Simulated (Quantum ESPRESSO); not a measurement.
# How CdF2 (Fm-3m) screens a charge (Quantum ESPRESSO)

Aim: the relaxed cell of CdF2 (Fm-3m) and its electronic and static dielectric tensors, which screen a charged defect from its periodic copies.

Calculated with Quantum ESPRESSO 7.5; Quantum ESPRESSO plane-wave DFT, PBEsol, GBRV 1.5 PBEsol potentials.

## (1) The structure

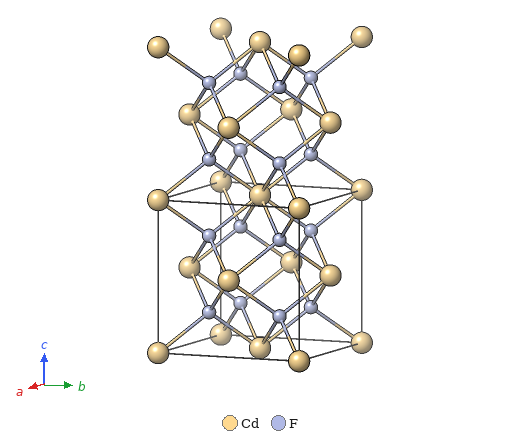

Start, viewed slightly off an axis; cadmium orange, fluorine light blue. 1×1×2 cells are drawn. This picture shows the conventional cell, with its axes. Some periodic images of atoms are drawn too.

## (2) Relaxing cell and atoms

Linear response needs a structure at rest, so cell and atoms are relaxed first, and a last SCF run takes the basis of the final cell.

Input file pw.in:

```
&CONTROL
  calculation = 'vc-relax'
  prefix = 'pwscf'
  outdir = './tmp'
  pseudo_dir = './pseudo'
  tprnfor = .true.
  tstress = .true.
  disk_io = 'low'
  nstep = 70
  forc_conv_thr = 0.00019
  etot_conv_thr = 0.0001
/
&SYSTEM
  ibrav = 0
  nat = 3
  ntyp = 2
  ecutwfc = 40
  ecutrho = 324
  nbnd = 17
  occupations = 'fixed'
/
&ELECTRONS
  conv_thr = 3d-09
  electron_maxstep = 100
  mixing_beta = 0.5
/
&IONS
  ion_dynamics = 'bfgs'
/
&CELL
  press_conv_thr = 0.3
/
ATOMIC_SPECIES
Cd   112.4140 cd_pbesol_v1.uspp.F.UPF
F     18.9984 f_pbesol_v1.4.uspp.F.UPF
CELL_PARAMETERS angstrom
   0.0000000000    2.7005189000    2.7005189000
   2.7005189000    0.0000000000    2.7005189000
   2.7005189000    2.7005189000    0.0000000000
ATOMIC_POSITIONS crystal
Cd     0.0000000000    0.0000000000    0.0000000000
F      0.2500000000    0.2500000000    0.2500000000
F      0.7500000000    0.7500000000    0.7500000000
K_POINTS automatic
8 8 8 0 0 0
```

Started as:

```
$ OMP_NUM_THREADS=1 mpirun -n 4 pw.x -nk 4 -in pw.in > pw.out
```

Output:

```text
[shortened: banners, details of potentials and solvers, and blank lines are left out]
     Message from routine setup:
     using ibrav=0 with symmetry is DISCOURAGED, use correct ibrav instead
     K-points division:     npool     =       4
     G-vector sticks info
     bravais-lattice index     =            0
     lattice parameter (alat)  =       7.2171  a.u.
     unit-cell volume          =     265.8081 (a.u.)^3
     number of atoms/cell      =            3
     number of atomic types    =            2
     number of electrons       =        26.00
     number of Kohn-Sham states=           17
     kinetic-energy cutoff     =      40.0000  Ry
     charge density cutoff     =     324.0000  Ry
     scf convergence threshold =      3.0E-09
     mixing beta               =       0.5000
     number of iterations used =            8  plain     mixing
     energy convergence thresh.=      1.0E-04
     force convergence thresh. =      1.9E-04
     press convergence thresh. =      3.0E-01
     Exchange-correlation= SLA  PW   PSX  PSC
                           (   1   4  10   8   0   0   0)
     nstep                     =           70
     crystal axes: (cart. coord. in units of alat)
               a(1) = (   0.000000   0.707107   0.707107 )
               a(2) = (   0.707107   0.000000   0.707107 )
               a(3) = (   0.707107   0.707107   0.000000 )
     PseudoPot. # 1 for Cd read from file:
     cd_pbesol_v1.uspp.F.UPF
     Pseudo is Ultrasoft + core correction, Zval = 12.0
[...]
PseudoPot. # 2 for F  read from file:
     f_pbesol_v1.4.uspp.F.UPF
     Pseudo is Ultrasoft, Zval =  7.0
     atomic species   valence    mass     pseudopotential
     Cd               12.00   112.41400     Cd( 1.00)
     F                 7.00    18.99840     F ( 1.00)
     48 Sym. Ops., with inversion, found
     site n.     atom                  positions (alat units)
         1        Cd     tau(   1) = (   0.0000000   0.0000000   0.0000000  )
         2        F      tau(   2) = (   0.3535534   0.3535534   0.3535534  )
[...]
number of k points=    29
                       cart. coord. in units 2pi/alat
        k(    1) = (   0.0000000   0.0000000   0.0000000), wk =   0.0039062
        k(    2) = (   0.0883883   0.0883883  -0.0883883), wk =   0.0312500
[...]
Dense  grid:    26229 G-vectors     FFT dimensions: (  45,  45,  45)
     Smooth grid:     9185 G-vectors     FFT dimensions: (  30,  30,  30)
     Check: negative core charge=   -0.000001
     starting charge      25.5000, renormalised to      26.0000
     Self-consistent Calculation
     iteration #  1     ecut=    40.00 Ry     beta= 0.50
     total energy              =    -211.64617523 Ry
     estimated scf accuracy    <       0.09341221 Ry
     iteration #  2     ecut=    40.00 Ry     beta= 0.50
[...]
total energy              =    -211.67137030 Ry
     estimated scf accuracy    <          4.5E-09 Ry
     iteration #  9     ecut=    40.00 Ry     beta= 0.50
[...]
k = 0.0000 0.0000 0.0000 (  1139 PWs)   bands (ev):
   -16.1347 -15.0239  -1.0348  -1.0348  -1.0348   0.1907   0.1907   3.5591
     3.5591   3.5591   4.0761   4.0761   4.0761   7.4246  16.9975  16.9975
[...]
k = 0.0884 0.0884-0.0884 (  1143 PWs)   bands (ev):
   -16.0849 -15.0672  -0.9759  -0.9759  -0.8702   0.1723   0.1723   3.0771
     3.4567   3.4567   3.9586   4.0837   4.0837   8.0156  16.2851  17.2274
[...]
[... the bands of further k-points are left out ...]
     highest occupied, lowest unoccupied level (ev):     4.5556    7.4246
!    total energy              =    -211.67137030 Ry
     estimated scf accuracy    <          1.6E-10 Ry
[...]
convergence has been achieved in   9 iterations
     Forces acting on atoms (cartesian axes, Ry/au):
     atom    1 type  1   force =     0.00000000   -0.00000000   -0.00000000
     atom    2 type  2   force =    -0.00000000   -0.00000000   -0.00000000
[...]
Total force =     0.000000     Total SCF correction =     0.000000
          total   stress  (Ry/bohr**3)                   (kbar)     P=      -10.89
  -0.00007403   0.00000000   0.00000000          -10.89        0.00        0.00
   0.00000000  -0.00007403   0.00000000            0.00      -10.89        0.00
[...]
number of scf cycles    =   1
     number of bfgs steps    =   0
     enthalpy           new  =    -211.6713703015 Ry
     new trust radius        =       0.0060349279 bohr
[...]
new unit-cell volume =    264.33499 a.u.^3 (    39.17040 Ang^3 )
[...]
CELL_PARAMETERS (angstrom)
   0.000000000   2.695520797   2.695520797
   2.695520797   0.000000000   2.695520797
[...]
ATOMIC_POSITIONS (crystal)
Cd              -0.0000000000        0.0000000000        0.0000000000
F                0.2500000000        0.2500000000        0.2500000000
[...]
Self-consistent Calculation
[...]
k = 0.0000 0.0000 0.0000 (  1139 PWs)   bands (ev):
[...]
k = 0.0887 0.0887-0.0887 (  1143 PWs)   bands (ev):
[...]
[... the bands of further k-points are left out ...]
     highest occupied, lowest unoccupied level (ev):     4.6801    7.5796
!    total energy              =    -211.67146219 Ry
[...]
convergence has been achieved in   6 iterations
     Forces acting on atoms (cartesian axes, Ry/au):
[...]
Total force =     0.000000     Total SCF correction =     0.000000
          total   stress  (Ry/bohr**3)                   (kbar)     P=       -0.22
[...]
bfgs converged in   3 scf cycles and   2 bfgs steps
[...]
End of BFGS Geometry Optimization
     Final enthalpy           =    -211.6714621871 Ry
[...]
new unit-cell volume =    263.38873 a.u.^3 (    39.03018 Ang^3 )
[...]
CELL_PARAMETERS (angstrom)
[...]
ATOMIC_POSITIONS (crystal)
[...]
Self-consistent Calculation
[...]
End of self-consistent calculation
          k = 0.0000 0.0000 0.0000 (  1139 PWs)   bands (ev):
   -16.0621 -14.9255  -0.9406  -0.9406  -0.9406   0.3254   0.3254   3.6596
     3.6596   3.6596   4.2125   4.2125   4.2125   7.5799  17.1631  17.1631
    17.1631
          k = 0.0887 0.0887-0.0887 (  1131 PWs)   bands (ev):
   -16.0112 -14.9699  -0.8802  -0.8802  -0.7721   0.3061   0.3061   3.1767
     3.5590   3.5590   4.0891   4.2171   4.2171   8.1743  16.4497  17.3970
    17.3970
     [... the bands of further k-points are left out ...]
     highest occupied, lowest unoccupied level (ev):     4.6800    7.5799
!    total energy              =    -211.67136118 Ry
[...]
The total energy is the sum of the following terms:
     one-electron contribution =     -59.91362337 Ry
     hartree contribution      =      51.82911224 Ry
     xc contribution           =     -57.57019764 Ry
     ewald contribution        =    -146.01665241 Ry
     convergence has been achieved in   9 iterations
     Forces acting on atoms (cartesian axes, Ry/au):
     atom    1 type  1   force =    -0.00000000    0.00000000   -0.00000000
     atom    2 type  2   force =    -0.00000000   -0.00000000    0.00000000
[...]
Total force =     0.000000     Total SCF correction =     0.000000
          total   stress  (Ry/bohr**3)                   (kbar)     P=       -0.97
  -0.00000656   0.00000000   0.00000000           -0.97        0.00        0.00
   0.00000000  -0.00000656   0.00000000            0.00       -0.97        0.00
[...]
JOB DONE.
```

The job ended after 13 s (4 MPI ranks of Arm Neoverse V1, shared host; peak memory 0.32 GiB).

The volume goes from 39.39 to 39.03 Å³, a change of -0.9 %.

## (3) Response to a field and to displacements

After an SCF run on the relaxed cell, ph.x solves the response to a uniform field (electronic tensor, Born charges) and to each displacement at the zone centre; dynmat.x imposes the sum rule and adds the polar modes' share, which gives the static tensor.

Input file pw.in:

```
&CONTROL
  calculation = 'scf'
  prefix = 'pwscf'
  outdir = './tmp'
  pseudo_dir = './pseudo'
  tprnfor = .true.
  disk_io = 'low'
/
&SYSTEM
  ibrav = 0
  nat = 3
  ntyp = 2
  ecutwfc = 40
  ecutrho = 324
  nbnd = 17
  occupations = 'fixed'
/
&ELECTRONS
  conv_thr = 3d-09
  electron_maxstep = 100
  mixing_beta = 0.5
/
ATOMIC_SPECIES
Cd   112.4140 cd_pbesol_v1.uspp.F.UPF
F     18.9984 f_pbesol_v1.4.uspp.F.UPF
CELL_PARAMETERS angstrom
   0.0000000000    2.6923004872    2.6923004872
   2.6923004872    0.0000000000    2.6923004872
   2.6923004872    2.6923004872    0.0000000000
ATOMIC_POSITIONS crystal
Cd     0.0000000000    0.0000000000    0.0000000000
F      0.2500000000    0.2500000000    0.2500000000
F      0.7500000000    0.7500000000    0.7500000000
K_POINTS automatic
8 8 8 0 0 0
```

Input file ph.in:

```
dielectric tensors
&INPUTPH
  prefix = 'pwscf'
  outdir = './tmp'
  tr2_ph = 1d-15
  epsil = .true.
  trans = .true.
  fildyn = 'dyn'
  alpha_mix(1) = 0.5
/
0.0 0.0 0.0
```

Input file dynmat.in:

```
&INPUT
  fildyn = 'dyn'
  asr = 'crystal'
  lperm = .true.
/
```

Started as:

```
$ OMP_NUM_THREADS=1 mpirun -n 4 pw.x -nk 4 -in pw.in > pw.out
$ OMP_NUM_THREADS=1 mpirun -n 4 ph.x -nk 4 -in ph.in > ph.out
$ OMP_NUM_THREADS=1 dynmat.x -in dynmat.in > dynmat.out
```

Output:

```text
[shortened: banners, details of potentials and solvers, and blank lines are left out]
[banner, memory and clock lines left out]
     ./tmp/pwscf.save/
     IMPORTANT: XC functional enforced from input :
     Exchange-correlation= PBESOL
                           (   1   4  10   8   0   0   0)
     Any further DFT definition will be discarded
     Please, verify this is what you really want
     G-vector sticks info
     Check: negative core charge=   -0.000001
     Number and degeneracy of irreps per q-point
       N         xq(1)         xq(2)         xq(3)   N irreps
       1   0.000000000   0.000000000   0.000000000       3
        3   3   3
     Calculation of q =    0.0000000   0.0000000   0.0000000
     dielectric tensors
     bravais-lattice index     =            0
     lattice parameter (alat)  =       7.1951  a.u.
     unit-cell volume          =     263.3887 (a.u.)^3
     number of atoms/cell      =            3
     number of atomic types    =            2
     kinetic-energy cut-off    =      40.0000  Ry
     charge density cut-off    =     324.0000  Ry
     convergence threshold     =      1.0E-15
     beta                      =       0.5000
     number of iterations used =            4
     Exchange-correlation= PBESOL
                           (   1   4  10   8   0   0   0)
     crystal axes: (cart. coord. in units of alat)
               a(1) = (  0.0000  0.7071  0.7071 )
               a(2) = (  0.7071  0.0000  0.7071 )
               a(3) = (  0.7071  0.7071  0.0000 )
     Atoms inside the unit cell:
     site n.  atom      mass           positions (alat units)
        1  Cd    112.4140   tau(    1) = (    0.00000    0.00000    0.00000  )
        2  F      18.9984   tau(    2) = (    0.35355    0.35355    0.35355  )
        3  F      18.9984   tau(    3) = (    1.06066    1.06066    1.06066  )
     Computing dynamical matrix for
                    q = (   0.0000000   0.0000000   0.0000000 )
     49 Sym.Ops. (with q -> -q+G )
     G cutoff =  424.8739  (  25893 G-vectors)     FFT grid: ( 45, 45, 45)
     G cutoff =  209.8143  (   9089 G-vectors)  smooth grid: ( 30, 30, 30)
     number of k points=    29
                       cart. coord. in units 2pi/alat
        k(    1) = (   0.0000000   0.0000000   0.0000000), wk =   0.0039062
        k(    2) = (   0.0883883   0.0883883  -0.0883883), wk =   0.0312500
[...]
PseudoPot. # 1 for Cd read from file:
     cd_pbesol_v1.uspp.F.UPF
     Pseudo is Ultrasoft + core correction, Zval = 12.0
[...]
PseudoPot. # 2 for F  read from file:
     f_pbesol_v1.4.uspp.F.UPF
     Pseudo is Ultrasoft, Zval =  7.0
     Mode symmetry, O_h (m-3m)  point group:
     Electric field:
     Dielectric constant
     Born effective charges as d Force / d E
     Atomic displacements:
     There are    3 irreducible representations
     Representation     1      3 modes -  To be done
     Representation     2      3 modes -  To be done
     Representation     3      3 modes -  To be done
     Alpha used in Ewald sum =   2.8000
     Electric Fields Calculation
      thresh= 1.000E-02 alpha_mix =  0.500 |ddv_scf|^2 =  1.883E-08
      thresh= 1.372E-05 alpha_mix =  0.500 |ddv_scf|^2 =  1.474E-09
      thresh= 3.839E-06 alpha_mix =  0.500 |ddv_scf|^2 =  1.922E-10
      thresh= 1.386E-06 alpha_mix =  0.500 |ddv_scf|^2 =  5.583E-12
      thresh= 2.363E-07 alpha_mix =  0.500 |ddv_scf|^2 =  4.451E-14
      thresh= 2.110E-08 alpha_mix =  0.500 |ddv_scf|^2 =  1.592E-15
      thresh= 3.989E-09 alpha_mix =  0.500 |ddv_scf|^2 =  1.441E-16
     End of electric fields calculation
          Dielectric constant in cartesian axis
          (       2.895938676       0.000000000       0.000000000 )
          (       0.000000000       2.895938676       0.000000000 )
          (       0.000000000       0.000000000       2.895938676 )
          Effective charges (d Force / dE) in cartesian axis without acoustic sum rule applied (asr)
           atom    1  Cd    Mean Z*:        2.46714
[...]
0.01851        0.00000        0.00000
              0.00000        0.01851       -0.00000
[...]
Effective charges (d Force / dE) in cartesian axis with asr applied:
           atom    1  Cd    Mean Z*:        2.46097
      E*x (        2.46097       -0.00000       -0.00000 )
      E*y (       -0.00000        2.46097       -0.00000 )
      E*z (       -0.00000       -0.00000        2.46097 )
           atom    2  F     Mean Z*:       -1.23049
      E*x (       -1.23049       -0.00000       -0.00000 )
      E*y (       -0.00000       -1.23049        0.00000 )
      E*z (       -0.00000        0.00000       -1.23049 )
           atom    3  F     Mean Z*:       -1.23049
      E*x (       -1.23049        0.00000        0.00000 )
      E*y (        0.00000       -1.23049       -0.00000 )
      E*z (        0.00000        0.00000       -1.23049 )
     Representation #   1 modes #   1   2   3
     Self-consistent Calculation
[...]
Self-consistent Calculation
      thresh= 1.000E-02 alpha_mix =  0.500 |ddv_scf|^2 =  1.138E-06
      thresh= 1.067E-04 alpha_mix =  0.500 |ddv_scf|^2 =  1.135E-08
      thresh= 1.066E-05 alpha_mix =  0.500 |ddv_scf|^2 =  4.661E-10
      thresh= 2.159E-06 alpha_mix =  0.500 |ddv_scf|^2 =  6.051E-12
      thresh= 2.460E-07 alpha_mix =  0.500 |ddv_scf|^2 =  2.727E-14
      thresh= 1.651E-08 alpha_mix =  0.500 |ddv_scf|^2 =  2.484E-15
      thresh= 4.984E-09 alpha_mix =  0.500 |ddv_scf|^2 =  1.741E-17
     End of self-consistent calculation
     Convergence has been achieved
     Number of q in the star =    1
     List of q in the star:
          1   0.000000000   0.000000000   0.000000000
          Dielectric constant in cartesian axis
          (       2.895938676       0.000000000       0.000000000 )
          (       0.000000000       2.895938676       0.000000000 )
          (       0.000000000       0.000000000       2.895938676 )
          Effective charges (d Force / dE) in cartesian axis without acoustic sum rule applied (asr)
           atom    1  Cd    Mean Z*:        2.46714
      Ex  (        2.46714       -0.00000       -0.00000 )
      Ey  (       -0.00000        2.46714       -0.00000 )
      Ez  (       -0.00000       -0.00000        2.46714 )
           atom    2  F     Mean Z*:       -1.22432
      Ex  (       -1.22432       -0.00000       -0.00000 )
      Ey  (       -0.00000       -1.22432        0.00000 )
      Ez  (       -0.00000        0.00000       -1.22432 )
           atom    3  F     Mean Z*:       -1.22432
      Ex  (       -1.22432        0.00000        0.00000 )
      Ey  (        0.00000       -1.22432       -0.00000 )
      Ez  (        0.00000        0.00000       -1.22432 )
          Effective charges Sum: Mean:        0.01851
              0.01851        0.00000        0.00000
              0.00000        0.01851       -0.00000
[...]
Effective charges (d Force / dE) in cartesian axis with asr applied:
           atom    1  Cd    Mean Z*:        2.46097
      E*x (        2.46097       -0.00000       -0.00000 )
      E*y (       -0.00000        2.46097       -0.00000 )
      E*z (       -0.00000       -0.00000        2.46097 )
           atom    2  F     Mean Z*:       -1.23049
      E*x (       -1.23049       -0.00000       -0.00000 )
      E*y (       -0.00000       -1.23049        0.00000 )
      E*z (       -0.00000        0.00000       -1.23049 )
           atom    3  F     Mean Z*:       -1.23049
      E*x (       -1.23049        0.00000        0.00000 )
      E*y (        0.00000       -1.23049       -0.00000 )
      E*z (        0.00000        0.00000       -1.23049 )
     Diagonalizing the dynamical matrix
     q = (    0.000000000   0.000000000   0.000000000 )
 **************************************************************************
     freq (    1) =       0.257418 [THz] =       8.586531 [cm-1]
     freq (    2) =       0.257418 [THz] =       8.586531 [cm-1]
     freq (    3) =       0.257418 [THz] =       8.586531 [cm-1]
     freq (    4) =       6.633515 [THz] =     221.270258 [cm-1]
     freq (    5) =       6.633515 [THz] =     221.270258 [cm-1]
     freq (    6) =       6.633515 [THz] =     221.270258 [cm-1]
     freq (    7) =       9.106477 [THz] =     303.759363 [cm-1]
     freq (    8) =       9.106477 [THz] =     303.759363 [cm-1]
     freq (    9) =       9.106477 [THz] =     303.759363 [cm-1]
 **************************************************************************
     Mode symmetry, O_h (m-3m)  point group:
     freq (   1-   3) =          8.6  [cm-1]   --> T_1u G_15  G_4- I
     freq (   4-   6) =        221.3  [cm-1]   --> T_1u G_15  G_4- I
     freq (   7-   9) =        303.8  [cm-1]   --> T_2g G_25' G_5+ R
     INITIALIZATION:
     DIELECTRIC CONSTANT AND EFFECTIVE CHARGES:
     DYNAMICAL MATRIX:
      Additional routines
```

Run time: 1.7 min. Hardware: 4 MPI ranks; peak memory 0.44 GiB; 6.7 min of CPU time.

dynmat.x ends with

```
# mode   [cm-1]    [THz]      IR
    1     -0.00   -0.0000    0.0000
    2      0.00    0.0000    0.0000
    3      0.00    0.0000    0.0000
    4    221.41    6.6376    4.9203
    5    221.41    6.6376    4.9203
    6    221.41    6.6376    4.9203
    7    303.76    9.1065    0.0000
    8    303.76    9.1065    0.0000
    9    303.76    9.1065    0.0000

Electronic dielectric permittivity tensor (relative, adimensional)
         2.895939    0.000000    0.000000
         0.000000    2.895939    0.000000
         0.000000    0.000000    2.895939

 ... with zone-center polar mode contributions
         8.380861    0.000000   -0.000000
         0.000000    8.380861    0.000000
        -0.000000    0.000000    8.380861
```

Electronic dielectric tensor:

```
2.90 0.00 0.00
0.00 2.90 0.00
0.00 0.00 2.90
```

Static dielectric tensor:

```
8.38 0.00 0.00
0.00 8.38 0.00
0.00 0.00 8.38
```

Optical modes at the zone centre without the long-range field (cm⁻¹): 221, 221, 221, 304, 304, 304.

## (4) What came out

```json
{
 "electronic dielectric constant, mean": "2.90",
 "static dielectric constant, mean": "8.38",
 "lowest optical mode": "221 cm⁻¹",
 "highest optical mode without the long-range field": "304 cm⁻¹"
}
```

In words: The electrons alone screen by 2.90 on average and the ions raise this to 8.38, so the ions give 65 % of the static constant. All optical modes are real, so the cell is stable against zone-centre distortions; other wavevectors weren't tested. A semilocal functional tends to give too large an electronic constant, the mesh wasn't converged for it, and all is harmonic and at 0 K.

[Logs are printed without paths, hosts, clocks, repeated set-up lines and the standing remarks that a program may print on its own settings, such as how far it seeks lower states.]

[Hosts, paths, dates, database ids (printed as entryN), source tags and the programs' standing remarks are cut or masked in the printed files.]
